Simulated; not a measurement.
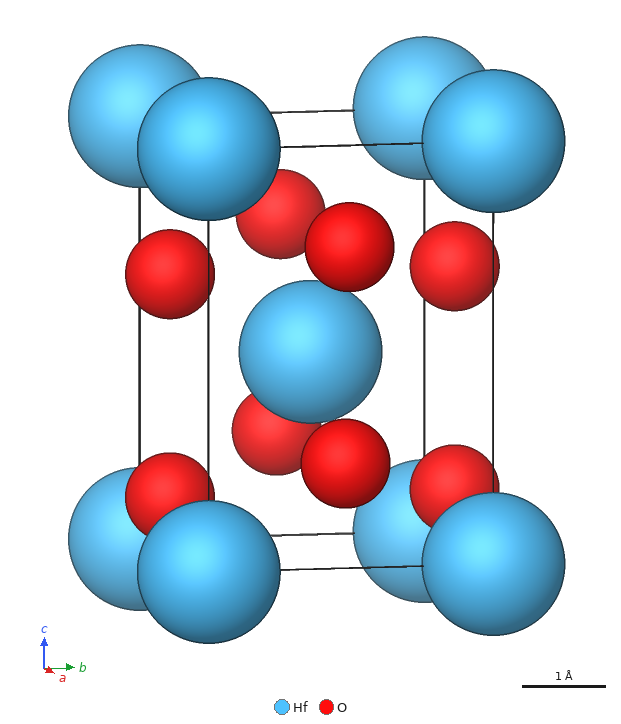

The figure gives a spheres-only picture of the atoms, viewed slightly off an axis. The frame is the unit cell; atoms at its boundary are shown with their periodic copies. Some atoms of the next cells are drawn as well.

HfO2, a = 3.56 Å, b = 3.56 Å, c = 5.17 Å, α = 90.00°, β = 90.00°, γ = 90.00°.

Level of theory and settings: DFT PBE, scalar-relativistic, plane waves, PAW, a kinetic-energy cutoff of 420 eV, a 6×6×6 mesh of k-points, Gaussian smearing of 0.05 eV, no spin polarisation.

**How large a gap does the method give, if there is one?**

An insulator at this level, with a gap of 4.10 eV on the k-mesh (the true edges may lie between mesh points, so the gap can be somewhat smaller).

**What is the computed pressure?**

The computed pressure is 16.2 GPa (compressed: it would expand). The stress isn't hydrostatic: its largest component is 29.3 GPa.

It goes back to a structure listed in the Materials Project. The cell was then strained or its atoms displaced on purpose. It was run through an electronic-structure code as a DFT input.

At this level of theory the run's own cell isn't at rest (compressed, at 16 GPa and forces up to 5.7 eV/Å), so its distances can differ from those at equilibrium, the more so the softer the solid.

Cost: the PBE single point behind this (6 atoms in its input) took 25 s of wall time on 2 threads of Intel Xeon at 2.5 GHz (Skylake/Cascade Lake), with a peak memory of 0.52 GiB. Launch command: `dft run input.yaml --threads 2 --pin off --max-ram 5120MiB --backend cpu --events-out ev --progress --plain --runs-dir out`. The host was shared, so the time is rough. The program was a development build.
